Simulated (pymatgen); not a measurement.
# FeAsS: powder lines when the lattice is scaled

FeAsS, monoclinic, space group P2₁/c (No. 14); a = 5.737 Å, b = 5.650 Å, c = 5.737 Å and β = 112.0°. Kinematic patterns for Co Kα radiation (1.7903 Å), computed for this cell and for copies with all axes scaled by −2.0 % and +0.5 %.

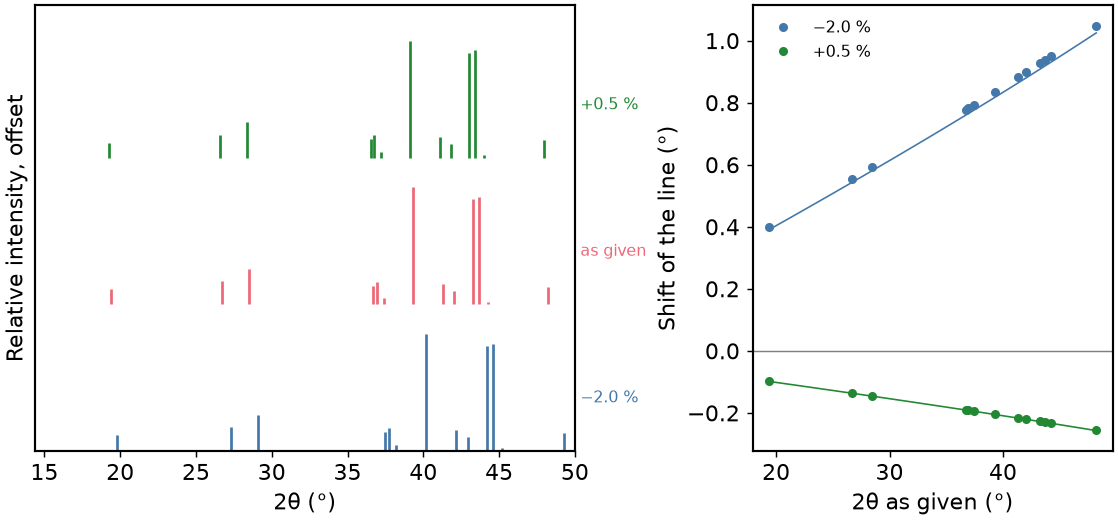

When every axis shrinks by 2.0 %, (100) at 19.37° moves by 0.40° and (212̄) at 48.22° by 1.05°. Differentiating Bragg's law gives Δ(2θ) = −2 tan θ · Δd/d (the curves on the right), so the same strain shifts lines at high angles most. That's why lattice constants are best taken from them.

Run times and hardware (pymatgen, X-ray powder pattern, FeAsS): 3 runs, 1.5 to 1.9 s each, on 1 thread of Arm Neoverse V1, shared host.
